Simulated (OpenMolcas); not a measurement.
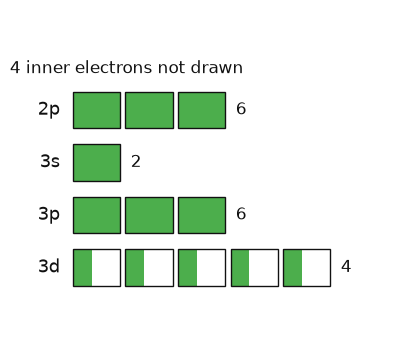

*The outer shells of the leading configuration of the lowest level: a box for each of the 2l + 1 orbitals, shaded by the share of the shell that is filled, with the electron count at the right.*

**Run report: Cr²⁺, multiconfigurational calculation**

- system: Cr²⁺, among 6 point charges of −1.5 e at 2.04 Å, tetragonal octahedron (D4h), axial distortion 1.1, whose field is part of the energies.
- method: state-averaged SS-CASPT2, IPEA shift 0.25, imaginary shift 0.1 hartree, closed shells 3s 3p correlated, active space 4 electrons in the shell 3d, basis ANO-RCC-VDZP, DKH2 scalar Hamiltonian, spin-orbit coupling by RASSI with atomic mean-field integrals (OpenMolcas)

Results in brief:

| quantity | value |
| --- | --- |
| outcome | converged |
| energy of the lowest spin-free term | −1053.71632 hartree |
| energy of the lowest spin-orbit level | −1053.71643 hartree |
| CASPT2 correlation energy | −0.3040 hartree |
| largest spread among components of a term | 0.0 cm⁻¹ |
| lowest reference weight | 0.926 |
| hardware | 1 thread of Arm Neoverse V2, 24 GiB of memory available, shared host |
| wall time | 5.3 s |

Notes:

To bear in mind: point charges lack covalency, field too small at true ligand charges; small active space favours high spin, ground spin may be wrong.

Input:
```
&GATEWAY
Coord
1

Cr 0.0 0.0 0.0
Basis=ANO-RCC-VDZP
Group=XYZ
NoMove
AngMom=0.0 0.0 0.0
AMFI
XField
3 Angstrom 0
2.040000 0.000000 0.000000 -1.500000
0.000000 2.040000 0.000000 -1.500000
0.000000 0.000000 2.244000 -1.500000
&SEWARD
&RASSCF
FileOrb=start.orb
Symmetry=1
Spin=5
nActEl=4 0 0
Inactive=3 6
Ras2=5 0
CIRoot=5 5 1
SDav=5
CIMx=300
Iter=120 100
PrWF=0.3
OrbListing=Nothing
MaxOrb=0
>>> COPY $Project.JobIph JOB001
&RASSCF
FileOrb=start.orb
Symmetry=1
Spin=3
nActEl=4 0 0
Inactive=3 6
Ras2=5 0
CIRoot=45 45 1
SDav=45
CIMx=300
Iter=120 100
PrWF=0.3
OrbListing=Nothing
MaxOrb=0
>>> COPY $Project.JobIph JOB002
&RASSCF
FileOrb=start.orb
Symmetry=1
Spin=1
nActEl=4 0 0
Inactive=3 6
Ras2=5 0
CIRoot=50 50 1
SDav=50
CIMx=300
Iter=120 100
PrWF=0.3
OrbListing=Nothing
MaxOrb=0
>>> COPY $Project.JobIph JOB003
&RASSI
NrOfJobIphs=3 5 45 50
1 2 3 4 5
1 2 3 4 5 6 7 8 9 10 11 12 13 14 15 16 17 18 19 20 21 22 23 24 25 26 27
28 29 30 31 32 33 34 35 36 37 38 39 40 41 42 43 44 45
1 2 3 4 5 6 7 8 9 10 11 12 13 14 15 16 17 18 19 20 21 22 23 24 25 26 27
28 29 30 31 32 33 34 35 36 37 38 39 40 41 42 43 44 45 46 47 48 49 50
IphNames
JOB001
JOB002
JOB003
EJob
SpinOrbit
DIPRint=1.0
SOCoupling=1000.0
Subsets=2
Property=9
'ANGMOM' 1 'ANGMOM' 2 'ANGMOM' 3 'MLTPL  1' 1 'MLTPL  1' 2 'MLTPL  1' 3
'AMFI' 1 'AMFI' 2 'AMFI' 3
SOProperty=3
'ANGMOM' 1 'ANGMOM' 2 'ANGMOM' 3
>>> COPY JOB001 $Project.JobIph
&CASPT2
Multistate=5 1 2 3 4 5
NoMult
Frozen=2 3
IPEA=0.25
Imaginary=0.1
MaxIter=60
WThr=0.0 0.3 0.05
PrWF=0.5
NoMix
>>> COPY JOB002 $Project.JobIph
&CASPT2
Multistate=45 1 2 3 4 5 6 7 8 9 10 11 12 13 14 15 16 17 18 19 20 21 22
23 24 25 26 27 28 29 30 31 32 33 34 35 36 37 38 39 40 41 42 43 44 45
NoMult
Frozen=2 3
IPEA=0.25
Imaginary=0.1
MaxIter=60
WThr=0.0 0.3 0.05
PrWF=0.5
NoMix
>>> COPY JOB003 $Project.JobIph
&CASPT2
Multistate=50 1 2 3 4 5 6 7 8 9 10 11 12 13 14 15 16 17 18 19 20 21 22
23 24 25 26 27 28 29 30 31 32 33 34 35 36 37 38 39 40 41 42 43 44 45 46
47 48 49 50
NoMult
Frozen=2 3
IPEA=0.25
Imaginary=0.1
MaxIter=60
WThr=0.0 0.3 0.05
PrWF=0.5
NoMix
```

The file start.orb holds starting orbitals from an earlier step. A driver script formed the levels outside the program, from RASSI's spin-orbit matrix and the CASPT2 energies (for multi-state variants, the effective Hamiltonian), averaged over the components of each term or state. The log and the time are those of the CASPT2 step.

Launched with:
```bash
OMP_NUM_THREADS=1 MOLCAS_MEM=1689 MOLCAS_PROJECT=a pymolcas a.inp > a.log  # once for each step of the input, in one work folder
```

Output (extracts):
```
--- CASPT2 ---
Orbital specifications:
      -----------------------

      Symmetry species                           1   2
                                                ag  au
      Frozen orbitals                            2   3
      Inactive orbitals                          1   3
      Active orbitals                            5   0
      Secondary orbitals                         7  13
      Deleted orbitals                           0   0
      Number of basis functions                 15  19
Type of calculation                        SS-CASPT2
      Fock operator                              state-specific
      IPEA shift                                 0.25
      Real shift                                 0.00
      Imaginary shift                            0.10
      The input orbitals will be transformed to quasi-canonical
Reference energy:       -1053.4123575788
      E2 (Non-variational):      -0.3038178635
      Shift correction:          -0.0001399269
      E2 (Variational):          -0.3039577904
      Total energy:           -1053.7163153691
      Residual norm:              0.0000002071
      Reference weight:           0.94617
      Contributions to the CASPT2 correlation energy
      Active & Virtual Only:         -0.0447977356
      One Inactive Excited:          -0.1426710372
      Two Inactive Excited:          -0.1163490907
Reference energy:       -1053.3974045204
      E2 (Non-variational):      -0.3023833127
      Shift correction:          -0.0001291812
      E2 (Variational):          -0.3025124939
      Total energy:           -1053.6999170144
      Residual norm:              0.0000000935
      Reference weight:           0.94701
      Contributions to the CASPT2 correlation energy
      Active & Virtual Only:         -0.0438642613
      One Inactive Excited:          -0.1423673905
      Two Inactive Excited:          -0.1161516609
::    CASPT2 Root  1     Total energy:  -1053.71631537
::    CASPT2 Root  2     Total energy:  -1053.69991701
::    CASPT2 Root  3     Total energy:  -1053.68984168
::    CASPT2 Root  4     Total energy:  -1053.68172565
::    CASPT2 Root  5     Total energy:  -1053.68172565
--- CASPT2 ---
Orbital specifications:
      -----------------------

      Symmetry species                           1   2
                                                ag  au
      Frozen orbitals                            2   3
      Inactive orbitals                          1   3
      Active orbitals                            5   0
      Secondary orbitals                         7  13
      Deleted orbitals                           0   0
      Number of basis functions                 15  19
Type of calculation                        SS-CASPT2
      Fock operator                              state-specific
      IPEA shift                                 0.25
      Real shift                                 0.00
      Imaginary shift                            0.10
      The input orbitals will be transformed to quasi-canonical
Reference energy:       -1053.3313131669
      E2 (Non-variational):      -0.3092724796
      Shift correction:          -0.0001506342
      E2 (Variational):          -0.3094231138
      Total energy:           -1053.6407362807
      Residual norm:              0.0000001642
      Reference weight:           0.94520
      Contributions to the CASPT2 correlation energy
      Active & Virtual Only:         -0.0486291288
      One Inactive Excited:          -0.1441425208
      Two Inactive Excited:          -0.1165008300
Reference energy:       -1053.3313131668
      E2 (Non-variational):      -0.3092724658
      Shift correction:          -0.0001506341
      E2 (Variational):          -0.3094231000
      Total energy:           -1053.6407362668
      Residual norm:              0.0000001642
      Reference weight:           0.94520
      Contributions to the CASPT2 correlation energy
      Active & Virtual Only:         -0.0486291161
      One Inactive Excited:          -0.1441425198
      Two Inactive Excited:          -0.1165008300
::    CASPT2 Root  1     Total energy:  -1053.64073628
::    CASPT2 Root  2     Total energy:  -1053.64073627
::    CASPT2 Root  3     Total energy:  -1053.63734587
::    CASPT2 Root  4     Total energy:  -1053.63135453
::    CASPT2 Root  5     Total energy:  -1053.62616275
::    CASPT2 Root  6     Total energy:  -1053.63292054
::    CASPT2 Root  7     Total energy:  -1053.62121220
::    CASPT2 Root  8     Total energy:  -1053.62121217
::    CASPT2 Root  9     Total energy:  -1053.62202483
::    CASPT2 Root 10     Total energy:  -1053.62202484
::    CASPT2 Root 11     Total energy:  -1053.62190648
::    CASPT2 Root 12     Total energy:  -1053.62138937
::    CASPT2 Root 13     Total energy:  -1053.60744995
::    CASPT2 Root 14     Total energy:  -1053.61223393
::    CASPT2 Root 15     Total energy:  -1053.60651323
::    CASPT2 Root 16     Total energy:  -1053.60401391
::    CASPT2 Root 17     Total energy:  -1053.60401390
::    CASPT2 Root 18     Total energy:  -1053.60495455
::    CASPT2 Root 19     Total energy:  -1053.59658534
::    CASPT2 Root 20     Total energy:  -1053.59658534
::    CASPT2 Root 21     Total energy:  -1053.60076754
::    CASPT2 Root 22     Total energy:  -1053.60076753
::    CASPT2 Root 23     Total energy:  -1053.59934149
::    CASPT2 Root 24     Total energy:  -1053.58788061
::    CASPT2 Root 25     Total energy:  -1053.58019012
::    CASPT2 Root 26     Total energy:  -1053.58169458
::    CASPT2 Root 27     Total energy:  -1053.58169457
::    CASPT2 Root 28     Total energy:  -1053.57993288
::    CASPT2 Root 29     Total energy:  -1053.57203564
::    CASPT2 Root 30     Total energy:  -1053.57203563
--- CASPT2 ---
Orbital specifications:
      -----------------------

      Symmetry species                           1   2
                                                ag  au
      Frozen orbitals                            2   3
      Inactive orbitals                          1   3
      Active orbitals                            5   0
      Secondary orbitals                         7  13
      Deleted orbitals                           0   0
      Number of basis functions                 15  19
Type of calculation                        SS-CASPT2
      Fock operator                              state-specific
      IPEA shift                                 0.25
      Real shift                                 0.00
      Imaginary shift                            0.10
      The input orbitals will be transformed to quasi-canonical
Reference energy:       -1053.2882739965
      E2 (Non-variational):      -0.3151885853
      Shift correction:          -0.0001525119
      E2 (Variational):          -0.3153410972
      Total energy:           -1053.6036150937
      Residual norm:              0.0000008331
      Reference weight:           0.94322
      Contributions to the CASPT2 correlation energy
      Active & Virtual Only:         -0.0501256275
      One Inactive Excited:          -0.1492373755
      Two Inactive Excited:          -0.1158255823
Reference energy:       -1053.2882739965
      E2 (Non-variational):      -0.3151885914
      Shift correction:          -0.0001525119
      E2 (Variational):          -0.3153411033
      Total energy:           -1053.6036150998
      Residual norm:              0.0000008331
      Reference weight:           0.94322
      Contributions to the CASPT2 correlation energy
      Active & Virtual Only:         -0.0501256348
      One Inactive Excited:          -0.1492373743
      Two Inactive Excited:          -0.1158255823
::    CASPT2 Root  1     Total energy:  -1053.60361509
::    CASPT2 Root  2     Total energy:  -1053.60361510
::    CASPT2 Root  3     Total energy:  -1053.60125288
::    CASPT2 Root  4     Total energy:  -1053.59836695
::    CASPT2 Root  5     Total energy:  -1053.60010550
::    CASPT2 Root  6     Total energy:  -1053.59268109
::    CASPT2 Root  7     Total energy:  -1053.59268107
::    CASPT2 Root  8     Total energy:  -1053.59629028
::    CASPT2 Root  9     Total energy:  -1053.58471775
::    CASPT2 Root 10     Total energy:  -1053.58873143
::    CASPT2 Root 11     Total energy:  -1053.58265675
::    CASPT2 Root 12     Total energy:  -1053.58561404
::    CASPT2 Root 13     Total energy:  -1053.58561404
::    CASPT2 Root 14     Total energy:  -1053.56921251
::    CASPT2 Root 15     Total energy:  -1053.56426379
::    CASPT2 Root 16     Total energy:  -1053.56177497
::    CASPT2 Root 17     Total energy:  -1053.56177496
::    CASPT2 Root 18     Total energy:  -1053.57254241
::    CASPT2 Root 19     Total energy:  -1053.56633491
::    CASPT2 Root 20     Total energy:  -1053.56156162
::    CASPT2 Root 21     Total energy:  -1053.53995657
::    CASPT2 Root 22     Total energy:  -1053.53887494
::    CASPT2 Root 23     Total energy:  -1053.53887492
::    CASPT2 Root 24     Total energy:  -1053.55323373
::    CASPT2 Root 25     Total energy:  -1053.53546628
::    CASPT2 Root 26     Total energy:  -1053.53546630
::    CASPT2 Root 27     Total energy:  -1053.54050473
::    CASPT2 Root 28     Total energy:  -1053.52211536
::    CASPT2 Root 29     Total energy:  -1053.52989881
::    CASPT2 Root 30     Total energy:  -1053.52908582
```

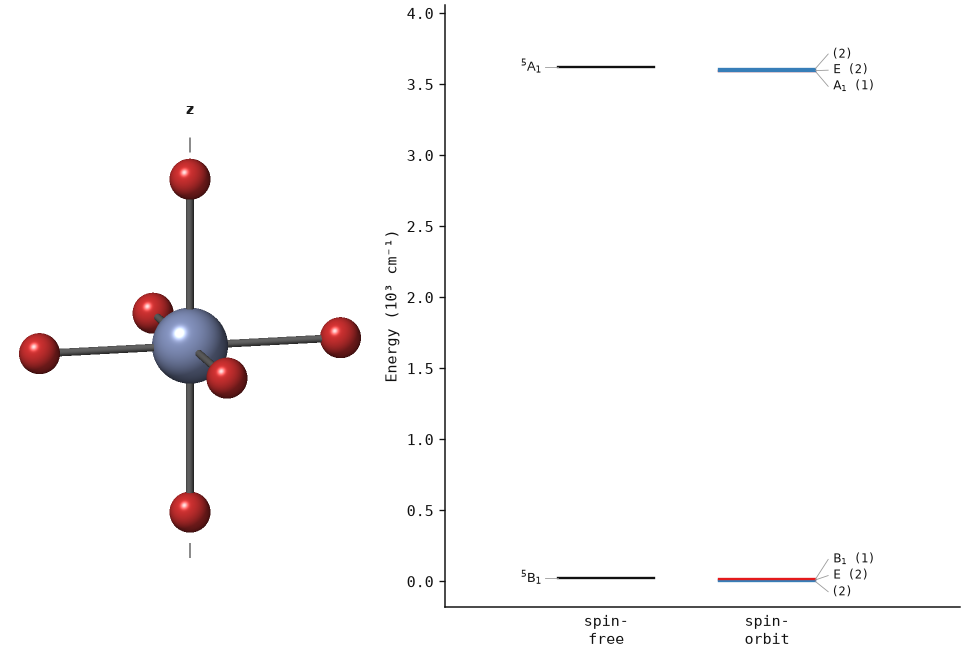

*Cr²⁺ (3d⁴) among 6 point charges of −1.5 e at 2.04 Å, arranged as: tetragonal octahedron (D4h), axial distortion 1.1, with its levels. Labels give the representation in O, Td, D4 or D3 as the site allows (double group for half-integer spin) where it could be assigned and, in brackets, the degeneracy; spin-free states, where drawn, share the zero of the spin-orbit levels.*

The ground level is doubly degenerate, 100 % from states of spin multiplicity 5. Its principal g values are 0.00, 0.00 and 7.65, easy-axis. The next level lies at 10 cm⁻¹ (E). The lowest spin-free state is ⁵B₁, from the free-ion D term; of the same spin there follows at 3,600 cm⁻¹ (⁵A₁) above it.
